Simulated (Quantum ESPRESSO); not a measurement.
# Electron bands of PbS

Galena (PbS) (space group Fm3̄m, No. 225), a = 5.840 Å. The bands below were taken from an LDA calculation by Quantum ESPRESSO (a plane-wave cutoff of 544 eV and 8 × 8 × 8 k-points). Dots are the computed points. Zero is the top of the valence band.

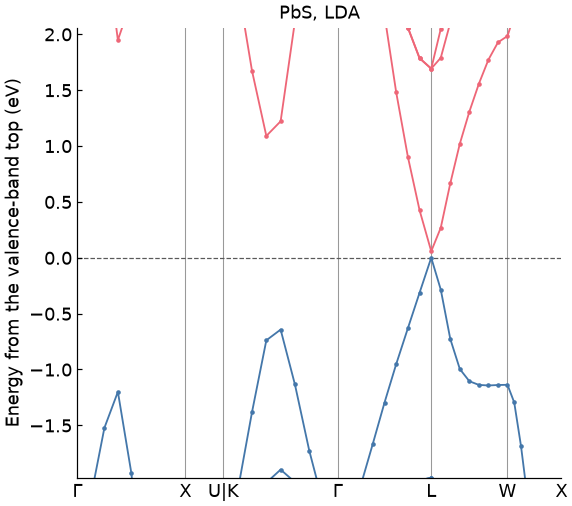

Both band edges lie at L on this path. The gap is 0.06 eV and direct on this path, to within 0.01 eV. No spin–orbit coupling is included, which for Pb changes the bands noticeably.

Wall times in the study that this comes from, which may hold more runs than are used here (Quantum ESPRESSO's pw.x, LDA, PbS, 2 atoms, cutoff 40 Ry), all on 4 MPI ranks of Arm Neoverse V2, shared host:

| run | k-mesh | wall time |
| --- | --- | --- |
| SCF | 8×8×8 | 7.9 s |
| bands at fixed density | – | 8 s |

Each time is that of one step. Some steps read the files of earlier runs, which need not all be listed here.

[This study's Quantum ESPRESSO runs used version 7.5.]
